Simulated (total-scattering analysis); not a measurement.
# Pair function of amorphous Si

Amorphous Si at 300 K, in a periodic box of 500 atoms; classical molecular dynamics, modified Tersoff potential (Kumagai, Izumi, Hara and Sakai, Comput. Mater. Sci. 39, 457 (2007)). The density is 2.46 g/cm³. All curves are averages over 8.0 ps. How it was made: 500 atoms placed at random at 2.4 g/cm³, melted at 2600 K for 8 ps, cooled at 1000 K/ps. So fast a quench leaves no time for crystals. Simulated quenches are so fast that they leave more atoms with five neighbours, and more rings of five, than real amorphous material has.

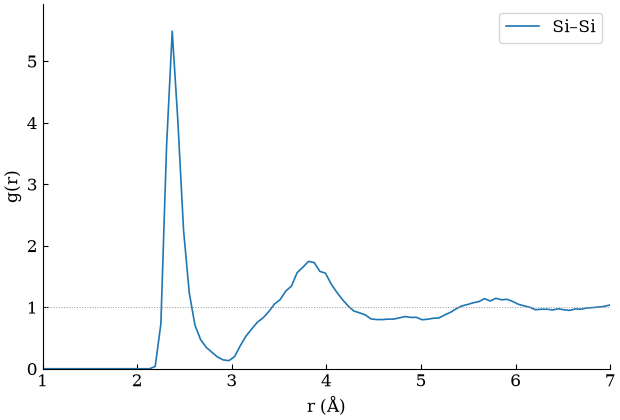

The Si–Si curve has its first peak at 2.37 Å and its first minimum at 2.94 Å. Counting up to there gives 4.57 Si atoms around each Si. g(r) doesn't fall to zero there (it stays at 0.16), so the count depends somewhat on where the shell is taken to end. At larger r the curves settle towards 1, since the order is only local.

Measured cost: 83 s on 1 thread of AMD EPYC 7B13 (Zen 3), shared host (LAMMPS, dynamics of 25369 steps in all, Si, 500 atoms).
